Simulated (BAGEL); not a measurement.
# C2H3Br (vinyl bromide): HF/3-21G (density fitting with cc-pvqz-jkfit)

What is the vertical singlet–triplet gap of C2H3Br (vinyl bromide) at HF/3-21G (density fitting with cc-pvqz-jkfit)? 

Program for the calculation: BAGEL 1.2.2.

4 further runs of the same task are left out: 2 that didn't finish, 2 set aside as unsound or not needed.

**The experiment to reproduce.**

From NIST CCCBDB, for the gas: dipole moment 1.42 D.

The runs below are set against these values where they give the same quantity.

**1. The molecule**

The species is C2H3Br (6 atoms), meant as a singlet with charge 0. As SMILES, `C=CBr`. Geometry: relaxed at PBE0-D4/def2-TZVP.

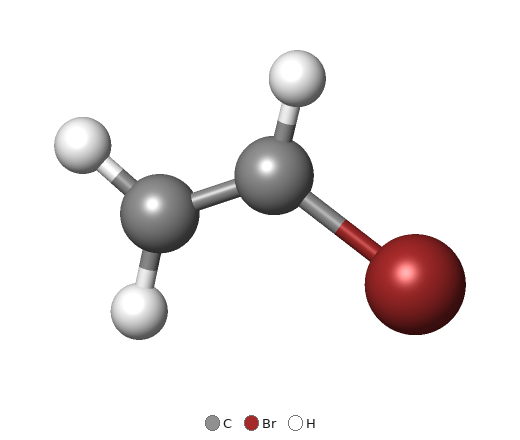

The structure, seen from a chosen angle (carbon grey, bromine red, hydrogen white).

**2. The energy at HF/3-21G (density fitting with cc-pvqz-jkfit)**

Contents of calc.json:

```json
{ "bagel": [

{
  "title": "molecule",
  "basis": "3-21g",
  "df_basis": "cc-pvqz-jkfit",
  "angstrom": true,
  "geometry": [
    { "atom": "C", "xyz": [      -0.550460,       0.207600,      -0.473000 ] },
    { "atom": "C", "xyz": [       0.418150,       0.025740,       0.403150 ] },
    { "atom": "Br", "xyz": [       1.201850,      -1.649360,       0.746820 ] },
    { "atom": "H", "xyz": [      -0.963860,      -0.603240,      -1.059290 ] },
    { "atom": "H", "xyz": [      -0.955390,       1.202650,      -0.619610 ] },
    { "atom": "H", "xyz": [       0.849720,       0.816610,       1.001930 ] }
  ]
},

{ "title": "hf" },

{ "title": "print", "file": "orbitals.molden", "orbitals": true }

]}
```

On the command line:

```console
BAGEL_NUM_THREADS=1 BAGEL calc.json > calc.out
```

Output:

```text
* using 1 threads per process

  ===============================================================
  ===============================================================

  *** Geometry ***

  { "atom" : "C", "xyz" : [     -1.040219,      0.392307,     -0.893840 ] },
  { "atom" : "C", "xyz" : [      0.790189,      0.048642,      0.761843 ] },
  { "atom" : "Br", "xyz" : [      2.271167,     -3.116839,      1.411285 ] },
  { "atom" : "H", "xyz" : [     -1.821431,     -1.139958,     -2.001768 ] },
  { "atom" : "H", "xyz" : [     -1.805425,      2.272679,     -1.170893 ] },
  { "atom" : "H", "xyz" : [      1.605738,      1.543169,      1.893373 ] },

  Number of auxiliary basis functions:      583

  Since a DF basis is specified, we compute 2- and 3-index integrals:
    o Being stored without compression. Storage requirement is 0.010 GB

  Number of basis functions:       46
  Number of electrons      :       50

    * METHOD: MOLECULE                             0.27

  *** RHF ***

  === Nuclear Repulsion ===
   145.1867709474

      * DIIS with orbital gradients will be used.

  === RHF iteration (3-21g) ===
      0      -2637.02739264          0.01342605           0.05
      1      -2637.06412071          0.00527455           0.04
      2      -2637.06873789          0.00174665           0.04
      3      -2637.06951347          0.00032665           0.04
      4      -2637.06955332          0.00010522           0.04
      5      -2637.06955921          0.00002755           0.05
      6      -2637.06955963          0.00000826           0.04
      7      -2637.06955967          0.00000232           0.04
      8      -2637.06955967          0.00000068           0.04
      9      -2637.06955967          0.00000019           0.04
     10      -2637.06955967          0.00000006           0.04
     11      -2637.06955967          0.00000002           0.04
     12      -2637.06955967          0.00000001           0.04
    * SCF iteration converged.

    * Permanent dipole moment:
           (    0.309698,    -0.533810,     0.166436) a.u.

    * METHOD: HF                                   0.69

    * METHOD: PRINT                                0.01

  ===============================================================
```

Run time: 1.1 s. Hardware: 1 thread of Arm Neoverse V1, shared host.

**3. The triplet at the same level**

Contents of input.json:

```json
{ "bagel": [

{
  "title": "molecule",
  "basis": "3-21g",
  "df_basis": "cc-pvqz-jkfit",
  "angstrom": true,
  "geometry": [
    { "atom": "C", "xyz": [   -0.550460,    0.207600,   -0.473000 ] },
    { "atom": "C", "xyz": [    0.418150,    0.025740,    0.403150 ] },
    { "atom": "Br", "xyz": [    1.201850,   -1.649360,    0.746820 ] },
    { "atom": "H", "xyz": [   -0.963860,   -0.603240,   -1.059290 ] },
    { "atom": "H", "xyz": [   -0.955390,    1.202650,   -0.619610 ] },
    { "atom": "H", "xyz": [    0.849720,    0.816610,    1.001930 ] }
  ]
},
{
  "title": "uhf",
  "nopen": 2
},
{
  "title": "print",
  "file": "orbitals.molden",
  "orbitals": true
}

]}
```

On the command line:

```console
BAGEL_NUM_THREADS=1 BAGEL input.json > input.out
```

Output:

```text
* using 1 threads per process

  ===============================================================
  ===============================================================

  *** Geometry ***

  { "atom" : "C", "xyz" : [     -1.040219,      0.392307,     -0.893840 ] },
  { "atom" : "C", "xyz" : [      0.790189,      0.048642,      0.761843 ] },
  { "atom" : "Br", "xyz" : [      2.271167,     -3.116839,      1.411285 ] },
  { "atom" : "H", "xyz" : [     -1.821431,     -1.139958,     -2.001768 ] },
  { "atom" : "H", "xyz" : [     -1.805425,      2.272679,     -1.170893 ] },
  { "atom" : "H", "xyz" : [      1.605738,      1.543169,      1.893373 ] },

  Number of auxiliary basis functions:      583

  Since a DF basis is specified, we compute 2- and 3-index integrals:
    o Being stored without compression. Storage requirement is 0.010 GB

  Number of basis functions:       46
  Number of electrons      :       50

    * METHOD: MOLECULE                             0.28

  *** Open-shell HF ***

  === Nuclear Repulsion ===
   145.1867709474

      * DIIS with orbital gradients will be used.

  === UHF iteration (3-21g) ===
      0      -2636.87761912          0.02600681           0.10
      1      -2636.92424863          0.00826286           0.09
      2      -2636.93417515          0.00417069           0.09
      3      -2636.93740926          0.00237957           0.09
      4      -2636.93984882          0.00106014           0.09
      5      -2636.94051950          0.00031218           0.09
      6      -2636.94057921          0.00003978           0.09
      7      -2636.94058720          0.00001123           0.09
      8      -2636.94059137          0.00000457           0.09
      9      -2636.94059330          0.00000316           0.10
     10      -2636.94059386          0.00000162           0.10
     11      -2636.94059407          0.00000063           0.10
     12      -2636.94059408          0.00000014           0.10
     13      -2636.94059408          0.00000005           0.09
     14      -2636.94059408          0.00000003           0.10
     15      -2636.94059408          0.00000001           0.09
     16      -2636.94059408          0.00000000           0.09
    * SCF iteration converged.

    * S^2 (UHF) is 2.0265

    * Permanent dipole moment:
           (    0.241012,    -0.479952,     0.114098) a.u.

    * METHOD: UHF                                  1.70

    * METHOD: PRINT                                0.01

  ===============================================================
```

Run time: 2.1 s. Hardware: 1 thread of Arm Neoverse V1, shared host.

**4. What came out**

Level: HF/3-21G (density fitting with cc-pvqz-jkfit).

| quantity | value |
| --- | --- |
| singlet: total energy | -2637.06956 Eh |
| singlet: dipole moment | 1.62 D |
| singlet: HOMO energy | -9.72 eV |
| singlet: LUMO energy | 4.37 eV |
| singlet: HOMO–LUMO gap | 14.09 eV |
| triplet: total energy | -2636.94059 Eh |
| triplet: dipole moment | 1.40 D |
| triplet: ⟨S²⟩ | 2.026 |
| vertical energy of the triplet above the singlet | 3.509 eV |

In words: At this shape the triplet lies 3.51 eV (339 kJ/mol) above the singlet. At HF/3-21G: Experiment gives 1.42 D for the dipole moment (NIST CCCBDB), so the computed value is 0.20 D (14 %) too high.
